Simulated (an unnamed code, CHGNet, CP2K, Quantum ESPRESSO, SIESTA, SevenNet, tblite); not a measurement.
**Fluorite-type ScH2, an end member of the NbH2–ScH2 series (96 atoms) under volume change, by several methods**

Aim: pressure against volume for fluorite-type ScH2, an end member of the NbH2–ScH2 series (96 atoms), with plane waves as the reference.

Results are calculated, not measured.

### Step 1. The cell

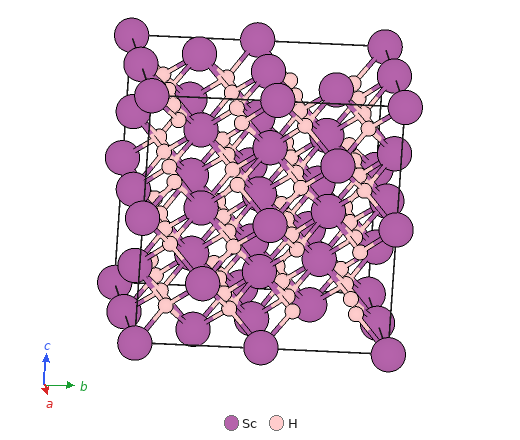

The cell (scandium purple, hydrogen pink). Some periodic images of atoms are drawn too.

The cell holds 96 atoms (32 Sc and 64 H), with edges of 9.57, 9.57 and 9.57 Å. Recipe: fluorite-type NbH2, 2 x 2 x 2 conventional cells, 32 of 32 Nb sites given to Sc at random (x = 1.000), lattice by Vegard's rule (a = 4.783 Å); every coordinate displaced by a Gaussian of 0.02 Å. Then the atoms were relaxed with SevenNet 0 in the fixed cell.

Bonds by pair of elements; cutoffs follow the first minimum of g(r), held within bounds set by covalent radii, and pairs that aren't listed don't count as bonded:

| pair A-B | cutoff (Å) | bonds | mean length (Å) | spread (Å) | shortest (Å) | B about A | A about B |
| --- | --- | --- | --- | --- | --- | --- | --- |
| H-Sc | 2.52 | 256 | 2.07 | 0.026 | 2.02 | 4 | 8 |

### Step 2. The reference input

Quantum ESPRESSO 7.5: Kohn-Sham DFT, PBE, SSSP efficiency 1.3.0 pseudopotentials, plane waves. Its input, pw.in, for the unchanged cell:

```
&control
  calculation = 'scf'
  pseudo_dir = './pseudo'
  outdir = './tmp'
  disk_io = 'none'
  tprnfor = .true.
  tstress = .true.
/
&system
  ibrav = 0
  nat = 96
  ntyp = 2
  ecutwfc = 60
  ecutrho = 480
  nosym = .true.
  occupations = 'smearing'
  smearing = 'fd'
  degauss = 0.003675
/
&electrons
  conv_thr = 4.8e-07
  electron_maxstep = 100
  mixing_beta = 0.2
  mixing_mode = 'local-TF'
  diagonalization = 'david'
/
ATOMIC_SPECIES
Sc 44.956 Sc.upf
H 1.008 H.upf
CELL_PARAMETERS angstrom
9.56640 0.00000 0.00000
0.00000 9.56640 0.00000
0.00000 0.00000 9.56640
ATOMIC_POSITIONS crystal
Sc 0.99978 0.00159 0.99810
H 0.12487 0.12536 0.12516
H 0.37448 0.37525 0.37456
Sc 0.99509 0.25267 0.24886
[... 90 atom lines left out ...]
H 0.87509 0.87543 0.62493
H 0.62482 0.62517 0.87562
K_POINTS gamma
```

```console
$ OMP_NUM_THREADS=1 mpirun -np 2 pw.x -in pw.in > output.txt
```

Elapsed: 2 min, on 2 MPI ranks of Arm Neoverse V2, shared host; peak memory 2.2 GiB.

It converged with an r.m.s. force component of 0.15 eV/Å and a pressure of 0.94 GPa.

### Step 3. Programs and settings

Every level solves the same cells as single points. CPU time is summed over a level's finished runs, on a host shared with the other runs, so it is rough; the force column is the median over cells of the r.m.s. difference of force components from the reference.

| level | basis or training data | k-points | runs finished | CPU time | peak memory (GiB) | force difference (meV/Å) |
| --- | --- | --- | --- | --- | --- | --- |
| QE, PBE | plane waves, SSSP efficiency, 60/480 Ry | Γ | 3 of 3 | 12 min | 2.3 | reference |
| CP2K double zeta, PBE | DZVP-MOLOPT-SR, GTH-PBE potentials, 800 Ry | Γ | 3 of 3 | - | - | 6.7 |
| SIESTA DZP, PBE | DZP orbitals, shift 0.01 Ry, mesh 500 Ry | Γ | 3 of 3 | - | - | 10 |
| tblite GFN1-xTB | tight binding with its own dispersion term | Γ | 3 of 3 | - | - | 34 |
| CHGNet r2SCAN | trained on r2SCAN plane-wave data | - | 3 of 3 | - | - | 136 |
| SevenNet 0 | trained on PBE(+U) plane-wave data | - | 3 of 3 | - | - | 149 |

The reference's own r.m.s. force component runs from 93 to 190 meV/Å over these cells. SevenNet 0 relaxed the atoms, so in the cells that it relaxed its own forces are small, and its entry isn't an independent test there.

### Step 4. Pressure against volume

The cell is scaled evenly, and at each volume SevenNet 0 relaxes the atoms again before the single points. The unchanged volume is 9.120 Å³ an atom. Pressures in GPa:

| level | -3 % | 0 | +3 % |
| --- | --- | --- | --- |
| QE, PBE | 3.89 | 0.94 | -1.60 |
| CP2K double zeta, PBE | 2.63 | -0.41 | -3.01 |
| SIESTA DZP, PBE | 0.66 | -2.26 | -4.58 |
| tblite GFN1-xTB | 1.19 | -1.74 | -3.99 |
| CHGNet r2SCAN | 2.19 | 0.35 | -1.52 |
| SevenNet 0 | 2.26 | 0.04 | -2.03 |

Energy less that of the unchanged cell at the same level, in meV an atom:

| level | -3 % | +3 % |
| --- | --- | --- |
| QE, PBE | 1.74 | 3.82 |
| CP2K double zeta, PBE | -0.60 | 6.33 |
| SIESTA DZP, PBE | -3.87 | 9.16 |
| tblite GFN1-xTB | -2.74 | 7.94 |
| CHGNet r2SCAN | 1.81 | 1.39 |
| SevenNet 0 | 1.83 | 1.59 |

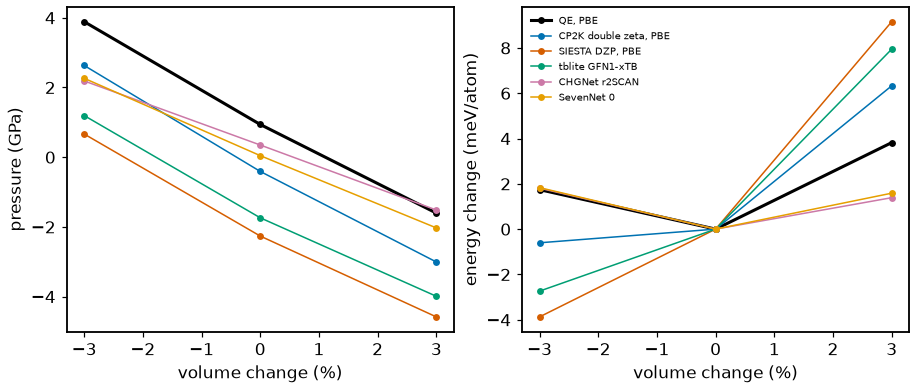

Pressure and energy against volume, by level.

### Step 5. Moduli

From the three volumes nearest the unchanged one: B from the slope of pressure against ln V and from the curvature of the energy, the pressure that the slope of the energy implies, and the volume change at which the printed pressure crosses zero (a dash if it doesn't within the range).

| level | B from pressures (GPa) | B from energies (GPa) | printed pressure (GPa) | pressure from energies (GPa) | zero pressure at (%) |
| --- | --- | --- | --- | --- | --- |
| QE, PBE | 91.5 | 108.6 | 0.94 | -0.61 | +1.1 |
| CP2K double zeta, PBE | 94.0 | 111.7 | -0.41 | -2.03 | -0.4 |
| SIESTA DZP, PBE | 87.5 | 103.1 | -2.26 | -3.82 | -2.3 |
| tblite GFN1-xTB | 86.4 | 101.7 | -1.74 | -3.13 | -1.8 |
| CHGNet r2SCAN | 61.7 | 62.4 | 0.35 | 0.12 | +0.6 |
| SevenNet 0 | 71.5 | 66.7 | 0.04 | 0.07 | +0.1 |

As a check by hand on the reference: from -3 to +3 % the pressure falls by 5.49 GPa while ln V grows by 0.0600, a ratio of 91.5 GPa.

### Step 6. What came out

The plane-wave reference (PBE) gives a bulk modulus of 91.5 GPa from its pressures, at a volume where its pressure is 0.94 GPa; that pressure crosses zero at +1.1 %. Other programs at PBE: CP2K double zeta, PBE 94.0 GPa (+3 %) and SIESTA DZP, PBE 87.5 GPa (-4 %); their pressures lie -3.20 to -1.35 GPa from the reference's. Learned potentials: CHGNet r2SCAN 61.7 GPa (-33 %) and SevenNet 0 71.5 GPa (-22 %); their pressures lie -0.89 to -0.59 GPa from the reference's.

Tight binding: tblite GFN1-xTB 86.4 GPa (-6 %); its pressure lies -2.68 GPa from the reference's. The moduli are read at one volume but at unlike pressures, and a cell under tension is as a rule softer than one under compression. Moduli from the energies run from 62 to 112 GPa and part from those from pressures by as much as +19 % (CP2K double zeta, PBE); they rest on small differences of energy, and for levels other than SevenNet 0 they hold the work of leftover forces.

**Limits.** The atoms follow SevenNet 0, not each level's own minimum, so these moduli only approach relaxed ones and hang on that choice. Three points at finite strain give rough moduli, at the given volume rather than at zero pressure. Pressures at a fixed plane-wave cutoff or in a small atom-centred basis hold some basis error. The reference samples only Γ, in a cell whose shortest periodic width is 10 Å. The reference isn't exact: its cutoffs and mesh weren't converged further here. SIESTA's automatically made basis is far from complete, and its potentials were converted by us (checked for H, C, O, Si, Ge and Ca alone). The learned potentials mimic data converged in k, so the sampling error of the reference's coarse mesh counts against them here, while programs on the same mesh share it. Where levels are smeared, the DFT runs use Fermi–Dirac occupations at 580 K (0.05 eV), and energies are free energies.

[Logs are printed without paths, hosts, clocks, repeated set-up lines and the standing remarks that a program may print on its own settings, such as how far it seeks lower states.]

[Hosts, paths, dates, database ids (printed as entryN), source tags and the programs' standing remarks are cut or masked in the printed files.]
